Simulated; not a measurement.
# Angle-resolved view of bilayer T-SnO2, part 3 of 3

Aim: the bands that angle-resolved photoemission would see on bilayer T-SnO2, and the vacuum level.

DFT, PBEsol, plane-wave PAW, default files, scalar-relativistic (the session's first sound run).

So far, gap on the k-mesh (eV): step 3 (relaxation) 2.11; step 4 (bands by layer) 2.11.

## Step 5: With spin–orbit coupling

This step: DFT, PBEsol, plane-wave PAW, default files, with spin-orbit coupling.

Spin–orbit coupling splits and shifts levels of heavy atoms, so the bands are solved again with spinors.

Contents of input.yaml:

```yaml
crystal:
  lattice:
    - [3.2341861503, 0.0, 0.0]
    - [-1.6170930752, 2.8008873667, 0.0]
    - [0.0, 0.0, 21.8313392589]
  atoms:
    - { symbol: O, position: [0.6666666667, 0.3333333333, 0.6393103293] }
    - { symbol: Sn, position: [0.0, 1.0, 0.5941898552] }
    - { symbol: O, position: [0.3333333333, 0.6666666667, 0.5498452926] }
    - { symbol: O, position: [0.0, 0.0, 0.4501547074] }
    - { symbol: Sn, position: [0.3333333333, 0.6666666667, 0.4058101448] }
    - { symbol: O, position: [0.6666666667, 0.3333333333, 0.3606896707] }
kpoints:
  mp_grid: { grid: [12, 12, 1] }
  band_path:
    path:
      - [0.3333333333333, 0.3333333333333, 0.0]
      - [0.0, 0.0, 0.0]
      - [0.5, 0.0, 0.0]
      - [0.3333333333333, 0.3333333333333, 0.0]
    npoints: 20
scf:
  occupations: { method: fermi_dirac, width: 0.02 }
  n_extra_bands: 16
hamiltonian:
  xc: pbesol
  pseudopotentials: { kind: paw_fr }
output:
  forces: true
  write_potential: true
  volumetric_format: []
  fatbands: true
magnetization:
  noncollinear: true
  spin_orbit: true
```

Started as:

```
$ dft run input.yaml --threads 2 --pin off --max-ram 4096MiB --backend cpu --events-out ev --progress --plain --runs-dir out
```

Numbers of over 12 decimals in the logs are rounded to 6 here.

What it wrote:

```text
[...]
non-collinear run that drives no moment, with spin-orbit: no starting moment large enough to seed its density (crystal.atoms[].spin), no starting occupations that ask for one, no magnetisation constraint and no magnetic field, so the semilocal B_xc is pinned to zero
Crystal: 6 atoms, lattice volume = 197.761 Å³
Basis set: ecut = 420 eV, 3949 PW (Γ), exchange–correlation on 48×48×300 points (8 copies of the dense FFT grid, shifted against one another)
Bands: 68, of which v1, the nominal top of the filled ones, is band 52 counted from 1 (51 counted from 0)
Symmetry: 12 space group operations + 12 with time reversal
[...]
k-points: 19 of 144
Projection manifold: j_resolved (fully-relativistic pseudo-atomic orbitals)
[...]
SCF iter   1: F=—  HF=-14151.387133 eV  |F-HF|=—  |Δ(HF+E_count)|=         —  Δρ=9.28e-2  dr2=1.80e1  dr2_m=0.00e0 (ungated)  ethr=3.10e-3  |M|=0.00e0 ∫|m|=0.00e0 μB  |m|>n=0.0e0 m-floor=0.0e0 τ_xc=0.0e0  β_m=0.30  ⟨swp⟩=8.6  Hψ=3897  notcnv=0  defer=66
[...]
SCF iter   9: F=-14146.157251 eV  HF=-14146.157251 eV  |F-HF|=3.03e-8  |Δ(HF+E_count)|=   3.47e-8  Δρ=7.31e-6  dr2=5.22e-8  dr2_m=0.00e0 (ungated)  ethr=1.92e-10  |M|=0.00e0 ∫|m|=0.00e0 μB  |m|>n=0.0e0 m-floor=0.0e0 τ_xc=0.0e0  ⟨swp⟩=27.1  Hψ=7649  notcnv=0
SCF 1 converged in 9 iterations: F = -14146.157251 eV  dr2 = 5.22e-8
[...]
SCF converged after 9 iterations
Magnetization: |M| = 0.0000 μB,  M = (+0.0000, +0.0000, +0.0000) μB
Absolute magnetization: 0.0000 μB (∫|m|)
  site 0: m = (+0.0000, +0.0000, +0.0000) μB, |m| = 0.0000 μB  (R = 0.87 Å)
  site 1: m = (+0.0000, +0.0000, +0.0000) μB, |m| = 0.0000 μB  (R = 0.87 Å)
  site 2: m = (+0.0000, +0.0000, +0.0000) μB, |m| = 0.0000 μB  (R = 0.87 Å)
  site 3: m = (+0.0000, +0.0000, +0.0000) μB, |m| = 0.0000 μB  (R = 0.87 Å)
  site 4: m = (+0.0000, +0.0000, +0.0000) μB, |m| = 0.0000 μB  (R = 0.87 Å)
  site 5: m = (+0.0000, +0.0000, +0.0000) μB, |m| = 0.0000 μB  (R = 0.87 Å)
Free energy (F): -14146.157251 eV
[...]
Internal energy: -14146.157251 eV  (E = F + TS)
E sigma→0 (E₀):  -14146.157251 eV
Fermi energy:    -0.831271 eV
[...]
--- Forces (eV/Å), atoms counted from 1 ---
  atom   1  O      0.00000000    -0.00000000     0.01923015
  atom   2  Sn     0.00000000     0.00000000     0.06801648
  atom   3  O      0.00000000     0.00000000     0.01236962
  atom   4  O      0.00000000    -0.00000000    -0.01236962
  atom   5  Sn    -0.00000000    -0.00000000    -0.06801648
  atom   6  O     -0.00000000     0.00000000    -0.01923015
  max |Σ_I F_I| component: 3.02e-17 eV/Å
--- Band table (eV; the first three rows and the last of 19) ---
  k-point 0: bands = [... 48 lower, -2.8542, -2.8542, -2.2341, -2.2341, 0.1918, 0.1918, 1.2884, 1.2884, ... 12 higher]
  k-point 1: bands = [... 48 lower, -2.6507, -2.6507, -2.1028, -2.1028, 0.6018, 0.6018, 1.5158, 1.5158, ... 12 higher]
  k-point 2: bands = [... 48 lower, -2.4658, -2.4658, -1.9902, -1.9902, 1.4939, 1.4939, 2.0852, 2.0852, ... 12 higher]
  k-point 18: bands = [... 48 lower, -2.2462, -2.2462, -2.0568, -2.0568, 4.2351, 4.2351, 4.2352, 4.2352, ... 12 higher]
```

Run time: 4.5 min. Hardware: 2 threads of AMD EPYC 7R43, shared host; peak memory 1.2 GiB; 8.9 min of CPU time.

This step gave:

* free energy: -14146.1573 eV
* Fermi energy: -0.8313 eV
* gap on the k-mesh: 2.115 eV
* gap on the path: 2.115 eV
* least direct gap on the path: 2.426 eV
* valence top on path: 0 eV
* upper vacuum level less the lowest empty level (Kohn–Sham affinity): 6.040 eV

The electronic bands at the labelled points (eV, zero at the valence-band maximum; v1 is the highest filled band, c1 the lowest empty one):

```tsv
point	v4	v3	v2	v1	c1	c2
K	-0.32	-0.32	-0.13	-0.13	6.16	6.16
Γ	-0.93	-0.93	-0.31	-0.31	2.12	2.12
M	-0.43	-0.43	-0.04	-0.04	5.11	5.11
K	-0.32	-0.32	-0.13	-0.13	6.16	6.16
```

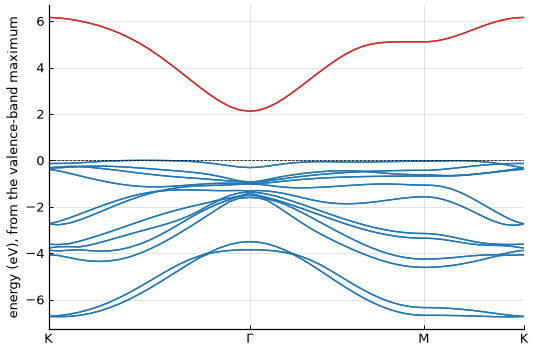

Electronic bands along the path; lines of filled and empty bands in two colours.

The two runs compared:

```tsv
quantity	this run	base run	difference
ionisation potential, upper face (eV)	8.1554	8.1551	3.0e-4
upper vacuum level less the lowest empty level (Kohn–Sham affinity) (eV)	6.0404	6.0446	-0.00420
gap on the k-mesh (eV)	2.1150	2.1106	0.00442
```

On this path the gap is indirect, 2.12 eV, with the valence top between K and Γ and the conduction bottom at Γ. The least direct gap is 2.43 eV.

## Step 6: Spin texture

Spinor states on a small grid round the zone centre. With an inversion centre and no moments every level is a pair of opposite spins, so no net spin is expected.

Changes to input.yaml since step 5:

```diff
@@ -16,7 +16,12 @@
     path:
-      - [0.3333333333333, 0.3333333333333, 0.0]
-      - [0.0, 0.0, 0.0]
-      - [0.5, 0.0, 0.0]
-      - [0.3333333333333, 0.3333333333333, 0.0]
-    npoints: 20
+      - [-0.2058947, -0.0753627, 0.0]
+      - [-0.154421, -0.1010995, 0.0]
+      - [-0.1029473, -0.1268364, 0.0]
+      - [-0.0514737, -0.1525732, 0.0]
+      - [0.0, -0.17831, 0.0]
+      - [0.0514737, -0.2040469, 0.0]
+      # [... 73 more points ...]
+      - [0.154421, 0.1010995, 0.0]
+      - [0.2058947, 0.0753627, 0.0]
+    npoints: 1
 scf:
```

What it wrote:

```text
[...]
Crystal: 6 atoms, lattice volume = 197.761 Å³
Basis set: ecut = 420 eV, 3949 PW (Γ), exchange–correlation on 48×48×300 points (8 copies of the dense FFT grid, shifted against one another)
Bands: 68, of which v1, the nominal top of the filled ones, is band 52 counted from 1 (51 counted from 0)
Symmetry: 12 space group operations + 12 with time reversal
[...]
k-points: 19 of 144
Projection manifold: j_resolved (fully-relativistic pseudo-atomic orbitals)
[...]
SCF iter   1: F=—  HF=-14151.387133 eV  |F-HF|=—  |Δ(HF+E_count)|=         —  Δρ=9.28e-2  dr2=1.80e1  dr2_m=0.00e0 (ungated)  ethr=3.10e-3  |M|=0.00e0 ∫|m|=0.00e0 μB  |m|>n=0.0e0 m-floor=0.0e0 τ_xc=0.0e0  β_m=0.30  ⟨swp⟩=8.6  Hψ=3897  notcnv=0  defer=66
[...]
SCF iter   9: F=-14146.157251 eV  HF=-14146.157251 eV  |F-HF|=3.03e-8  |Δ(HF+E_count)|=   3.47e-8  Δρ=7.31e-6  dr2=5.22e-8  dr2_m=0.00e0 (ungated)  ethr=1.92e-10  |M|=0.00e0 ∫|m|=0.00e0 μB  |m|>n=0.0e0 m-floor=0.0e0 τ_xc=0.0e0  ⟨swp⟩=27.1  Hψ=7649  notcnv=0
SCF 1 converged in 9 iterations: F = -14146.157251 eV  dr2 = 5.22e-8
[...]
SCF converged after 9 iterations
Magnetization: |M| = 0.0000 μB,  M = (+0.0000, +0.0000, +0.0000) μB
Absolute magnetization: 0.0000 μB (∫|m|)
  site 0: m = (+0.0000, +0.0000, +0.0000) μB, |m| = 0.0000 μB  (R = 0.87 Å)
  site 1: m = (+0.0000, +0.0000, +0.0000) μB, |m| = 0.0000 μB  (R = 0.87 Å)
  site 2: m = (+0.0000, +0.0000, +0.0000) μB, |m| = 0.0000 μB  (R = 0.87 Å)
  site 3: m = (+0.0000, +0.0000, +0.0000) μB, |m| = 0.0000 μB  (R = 0.87 Å)
  site 4: m = (+0.0000, +0.0000, +0.0000) μB, |m| = 0.0000 μB  (R = 0.87 Å)
  site 5: m = (+0.0000, +0.0000, +0.0000) μB, |m| = 0.0000 μB  (R = 0.87 Å)
Free energy (F): -14146.157251 eV
[...]
Internal energy: -14146.157251 eV  (E = F + TS)
E sigma→0 (E₀):  -14146.157251 eV
Fermi energy:    -0.831271 eV
[...]
--- Forces (eV/Å), atoms counted from 1 ---
  atom   1  O      0.00000000    -0.00000000     0.01923015
  atom   2  Sn     0.00000000     0.00000000     0.06801648
  atom   3  O      0.00000000     0.00000000     0.01236962
  atom   4  O      0.00000000    -0.00000000    -0.01236962
  atom   5  Sn    -0.00000000    -0.00000000    -0.06801648
  atom   6  O     -0.00000000     0.00000000    -0.01923015
  max |Σ_I F_I| component: 3.02e-17 eV/Å
--- Band table (eV; the first three rows and the last of 19) ---
  k-point 0: bands = [... 48 lower, -2.8542, -2.8542, -2.2341, -2.2341, 0.1918, 0.1918, 1.2884, 1.2884, ... 12 higher]
  k-point 1: bands = [... 48 lower, -2.6507, -2.6507, -2.1028, -2.1028, 0.6018, 0.6018, 1.5158, 1.5158, ... 12 higher]
  k-point 2: bands = [... 48 lower, -2.4658, -2.4658, -1.9902, -1.9902, 1.4939, 1.4939, 2.0852, 2.0852, ... 12 higher]
  k-point 18: bands = [... 48 lower, -2.2462, -2.2462, -2.0568, -2.0568, 4.2351, 4.2351, 4.2352, 4.2352, ... 12 higher]
```

Wall time 5.8 min (2 threads); peak memory 1.4 GiB; 12 min of CPU time.

The spin that the program lists for each member of a degenerate pair is arbitrary, and the pair's sum vanishes, so no texture is drawn.

## Step 7: Outcome

| Item | Value |
| --- | --- |
| ionisation potential | 8.16 eV |
| electron affinity (Kohn–Sham) | 6.04 eV |

In words: The valence top of bilayer T-SnO2 lies 8.16 eV below the vacuum and the lowest empty level 6.04 eV without spin–orbit coupling (8.16 and 6.04 eV with it). The gap on the path is indirect, from a point between K and Γ to Γ; with spin–orbit coupling it is indirect, from a point between K and Γ to Γ, 2.12 eV. The scalar-relativistic gap is 0.24 eV wider than in the crystal as given, the usual direction, since the bands that disperse along the stacking narrow in few sheets; relaxation of the sheet may add to it. At 1486.7 eV the valence spectrum has its highest listed peaks within 13 eV at 0.6 eV (mixed, O 2p leading), 4.0 eV (mixed, Sn 5p leading) and 6.3 eV (Sn 5s), and the deeper Sn 4d line at 19.7 eV is higher still (without the spin–orbit splitting that a measurement shows). The shell named is the one with most of the intensity, cross sections included, not always the one with most states there. With spin-orbit coupling on, the ionisation potential stays within 0.02 eV. The structure comes from a computed Materials Project entry, not from a measurement. The in-plane lattice is the parent's, not this functional's own, and band edges are sensitive to such strain. Semilocal functionals put filled localised shells such as Sn 4d too near the top of the filled states. The affinity uses the Kohn–Sham gap, which is too small, so the true affinity is lower and the true ionisation potential usually higher.

[Logs are printed without paths, hosts, clocks, repeated set-up lines and the standing remarks that a program may print on its own settings, such as how far it seeks lower states.]

[Hosts, paths, dates, database ids (printed as entryN), source tags and the programs' standing remarks are cut or masked in the printed files.]

[Maps of the electrostatic potential energy from the program leave out the sawtooth potential of an applied field or a dipole correction, so their vacuum need not be flat; work functions include it.]
